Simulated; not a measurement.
**CrTe4Au: the Hubbard U worked by hand**

Given the printed responses of CrTe4Au, obtain U by hand and check it against the program.

Main program and level: unnamed code; PBE, U by linear response; plane waves, U on orthogonalised atomic orbitals unless named otherwise, collinear spin, no spin–orbit coupling.

### Step 1. Starting point

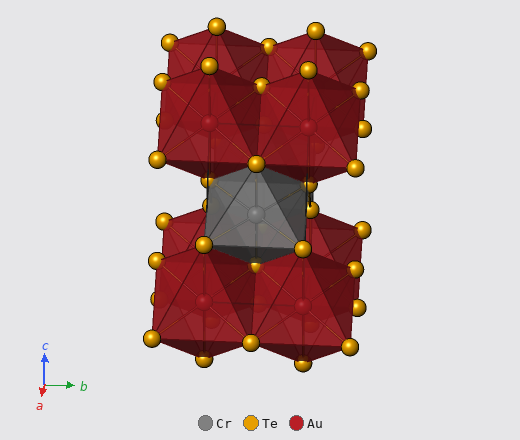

The cell as given, slightly off an axis (chromium grey, tellurium orange, gold red). Some periodic images of atoms are drawn too.

The cell comes from a database of computed structures, and need not be the one that the compound takes in experiment.

### Step 2. The response run

Input file input.yaml:

```yaml
crystal:
  lattice:
    - [5.607899173, 0.0, 0.0]
    - [0.0, 4.04164281, 0.0]
    - [-0.144877854, 0.0, 7.571683356]
  atoms:
    - { symbol: Cr, position: [0.0, 0.5, 0.5], spin: 3.9 }
    - { symbol: Te, position: [0.78514469, 0.5, 0.16999537] }
    - { symbol: Te, position: [0.70268527, 0.0, 0.61605974] }
    - { symbol: Te, position: [0.21485531, 0.5, 0.83000463] }
    - { symbol: Te, position: [0.29731473, 0.0, 0.38394026] }
    - { symbol: Au, position: [0.0, 0.0, 0.0] }
magnetization:
  spin_polarized: true
kpoints:
  mp_grid: { grid: [3, 6, 3] }
hamiltonian:
  xc: pbe
  hubbard:
    sites: [{ species: Cr, l: d, u_eff: linear-response }]
    projectors: ortho-atomic
    lr: { qmesh: [1, 2, 1] }
scf:
  occupations: { method: fermi_dirac, width: 0.05 }
output:
  eigenvalues: true
```

Run with:

```console
> dft run input.yaml --threads 8 --pin off --max-ram 14336MiB --backend cpu --events-out ev --progress --plain --runs-dir out
```

Numbers of over 12 decimals in the logs are rounded to 6 here.

The program printed:

```text
Engine: dft, aarch64-unknown-linux-gnu
Pseudopotentials: kind: paw
Pseudopotential: Cr, paw, valence charge 14, recommended cutoff 420 eV (normal), Cr.paw
Pseudopotential: Te, paw, valence charge 16, recommended cutoff 420 eV (normal), Te.paw
Pseudopotential: Au, paw, valence charge 19, recommended cutoff 420 eV (normal), Au.paw
Functional definition: PBE
  parameter kappa = 0.804
[...]
k-point 1 ↑: bands = [... 45 lower, 8.1044, 8.1711, 8.4252, 9.0257, 9.4623, 10.5581, 11.6129, 11.8007, ... 8 higher]
  k-point 2 ↑: bands = [... 45 lower, 7.8103, 8.1840, 8.4954, 8.8101, 9.1690, 10.9953, 10.9992, 11.3110, ... 8 higher]
  k-point 19 ↓: bands = [... 45 lower, 8.9283, 9.1596, 10.6322, 10.9526, 12.3176, 13.4659, 13.7972, 14.0154, ... 8 higher]
Occupation matrices written to <dir>
[key lines of the parts left out:]
SCF converged after 14 iterations
Magnetization: 3.0407 μB (50.0203 up, 46.9797 down)
Free energy (F): -44445.708017 eV
Fermi energy:    9.989599 eV
```

It took 1.9 min on 8 threads of Arm Neoverse V1, shared host; peak memory 2 GiB.

The cell holds one Cr shell, so at each wavevector the bare response χ₀ and the screened one χ are single numbers (electrons per eV of shift):

| q (fractions) | weight | χ₀ | χ |
| --- | --- | --- | --- |
| 0 0 0 | 0.5 | -0.6399 | -0.1855 |
| 0 -0.5 0 | 0.5 | -0.7126 | -0.1841 |

### Step 3. U from the wavevectors

In the supercell that the mesh stands for, the matrices χ₀ and χ are diagonal in q. The on-site element of χ₀⁻¹ − χ⁻¹ is then the weighted mean of 1/χ₀(q) − 1/χ(q):

| q | 1/χ₀ | 1/χ | difference (eV) | × weight |
| --- | --- | --- | --- | --- |
| 0 0 0 | -1.563 | -5.391 | 3.828 | 1.914 |
| 0 -0.5 0 | -1.403 | -5.432 | 4.029 | 2.014 |

The sum is U = 3.93 eV.

### Step 4. A self-consistent U

Changes to input.yaml since step 2:

```diff
@@ -15,3 +15,3 @@
 kpoints:
-  mp_grid: { grid: [3, 6, 3] }
+  mp_grid: { grid: [3, 5, 3] }
 hamiltonian:
@@ -19,5 +19,5 @@
   hubbard:
-    sites: [{ species: Cr, l: d, u_eff: linear-response }]
+    sites: [{ species: Cr, l: d, u_eff: self-consistent }]
     projectors: ortho-atomic
-    lr: { qmesh: [1, 2, 1] }
+    lr: { max_cycles: 12 }
 scf:
```

The program printed:

```text
[...]
LR-U cycle 1: input U_eff = [0.000] eV
Crystal: 6 atoms, lattice volume = 171.613 Å³
Basis set: ecut = 420 eV, 3389 PW (Γ)
Bands: 61, of which v1, the nominal top of the filled ones, is band 49 counted from 1 (48 counted from 0)
Symmetry: 4 space group operations
[...]
k-points: 15 of 45
[...]
Starting moments: Σ|m| = 3.9 μB on 1 of 6 sites
[...]
k-point 1 ↑: bands = [... 45 lower, 8.0906, 8.1697, 8.4029, 9.0216, 9.4583, 10.5186, 11.6118, 11.8016, ... 8 higher]
  k-point 2 ↑: bands = [... 45 lower, 7.9341, 8.1011, 8.3096, 8.8086, 8.8702, 10.6388, 10.8943, 11.2946, ... 8 higher]
  k-point 14 ↓: bands = [... 45 lower, 8.8491, 9.3680, 10.7252, 10.8667, 12.4051, 13.7417, 14.0977, 14.2646, ... 8 higher]
Occupation matrices written to <dir>
[key lines of the parts left out:]
SCF converged after 14 iterations
Magnetization: 3.0552 μB (50.0276 up, 46.9724 down)
Free energy (F): -44445.474636 eV
Fermi energy:    9.984026 eV
```

Elapsed: 62 s, on 8 threads; peak memory 0.98 GiB; 7.9 min of CPU time.

This run (PBE, one cell, self-consistent) fed each U back as the input of the next response:

| cycle | U in (eV) | U out (eV) |
| --- | --- | --- |
| 1 | 0 | 3.782 |
| 2 | 3.782 | 4.402 |
| 3 | 4.402 | 4.502 |
| last | ? | ? |

Take U out as linear in U in through cycles 2 and 3: the slope is (4.502 − 4.402) / (4.402 − 3.782) = 0.161, and the fixed point U = (4.402 − (0.161) × 3.782) / (1 − (0.161)) = 4.52 eV.

### Step 5. Summary of results

| Quantity | Value |
| --- | --- |
| U by hand | 3.93 eV |
| the program's plain matrix element | 3.93 eV |
| the U that it reports | 3.93 eV |
| fixed point from cycles 2 and 3 | 4.52 eV |
| U after 5 cycles | 4.52 eV |

**Reading.** The hand sum gives 3.93 eV against the program's plain element of 3.93 eV. The point q = 0 alone, where all images are shifted together, would give 3.83 eV. Inverting the averaged responses instead, 1/⟨χ₀⟩ − 1/⟨χ⟩ = 3.93 eV, leaves out how a shift on one site moves its neighbours. The line through two cycles predicts 4.52 eV; the run ended at 4.52 eV after 5 cycles. A slope between 0 and 1 makes the cycles close in from one side. That run uses one cell, so its U is not converged with the distance between images. U belongs to the state on which the response was measured and to the projectors (ortho-atomic); the state printed in the log is the closing SCF at the computed U.

1 further run of the session is left out of this account and of its counts and ranges: runs hit by known faults of a program or its files, repeats, responses too ill-conditioned to give a U, cells squeezed past sense, harmless faults, or fits whose shells could not be counted again from the structure.

[Logs and program files are shortened in this print: banners, set-up blocks, solver, clock and traceback lines can be left out without a mark of their own.]

[Logs are printed without paths, hosts, clocks, repeated set-up lines and the standing remarks that a program may print on its own settings, such as how far it seeks lower states.]

[Hosts, paths, dates, database ids (printed as entryN), source tags and the programs' standing remarks are cut or masked in the printed files.]

[Where a cell is said to come from a database of computed structures, the database is the Materials Project.]
